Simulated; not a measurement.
```
Ba Al Ge H
1.0
     4.37142    0.00000    0.00000
    -2.18571    3.78576    0.00000
     0.00000    0.00000    5.24156
Ba Al Ge H
1 1 1 1
Direct
  0.00000 0.00000 0.00012
  0.66667 0.33333 0.50107
  0.33333 0.66667 0.45103
  0.66667 0.33333 0.87280
```

Space group P3m1; changed on purpose from its base cell (shift of Al2 along [0 0 1], its symmetry partners moved alike: -0.209 A in the relaxed cell; c/a of the conventional cell at fixed volume 1.1991); not relaxed (largest force 1.0 eV/Å).

Level of theory: DFT PBE, scalar-relativistic, plane waves, PAW.

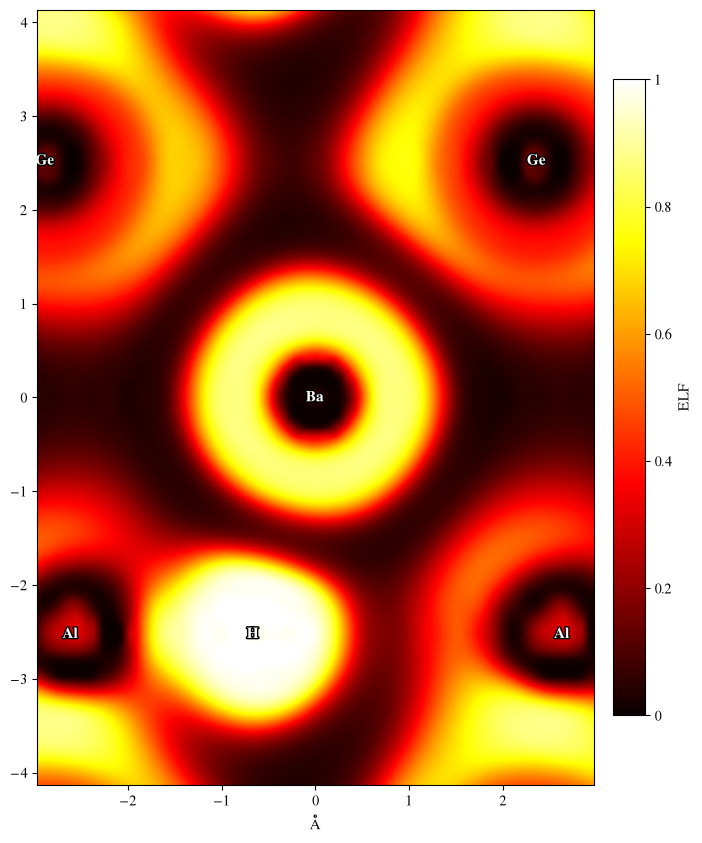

BaAlGeH. ELF on the (110) plane of the conventional cell.

Core electrons are frozen (PAW), and the valence fields are smoothed inside the atomic spheres.

Q: What does the map show?

A: The plane passes through Ba, Al, Ge and H nuclei.
Al–H (1.95 Å): the ELF climbs to about 1 towards the hydrogen.
Ba–H (2.61 Å): the ELF climbs to about 1 towards the hydrogen; an ionic contact to a hydride ion.
Ba–Ge (3.46 Å): the ELF peaks at about 0.55 in the valence shell of Ge, 1.3 Å from its nucleus, and drops to about 0.10 between the two atoms: no localised pair shows between them.
Ba–Ge (3.83 Å): the ELF peaks at about 0.60 in the valence shell of Ge, 1.3 Å from its nucleus, and drops to about 0.10 between the two atoms.
The features right at Ba lie inside the PAW spheres, where the map follows smoothed inner orbitals and isn't to be read closely.

Q: Does the calculation give a band gap?

A: It is gapped, with a Kohn–Sham gap of 0.52 eV on the k-point mesh (the band edges may lie off the mesh, which would make the gap smaller).

Run time: the PBE single point behind this (4 atoms in its input) needed 16 s (wall time) on one thread of Arm Neoverse V2, with a peak memory of 0.41 GiB. Command: `dft run input.yaml --threads 1 --pin off --max-ram 2048MiB --backend cpu --events-out ev --progress --plain --runs-dir out`. The host was shared, and the program was a development build.
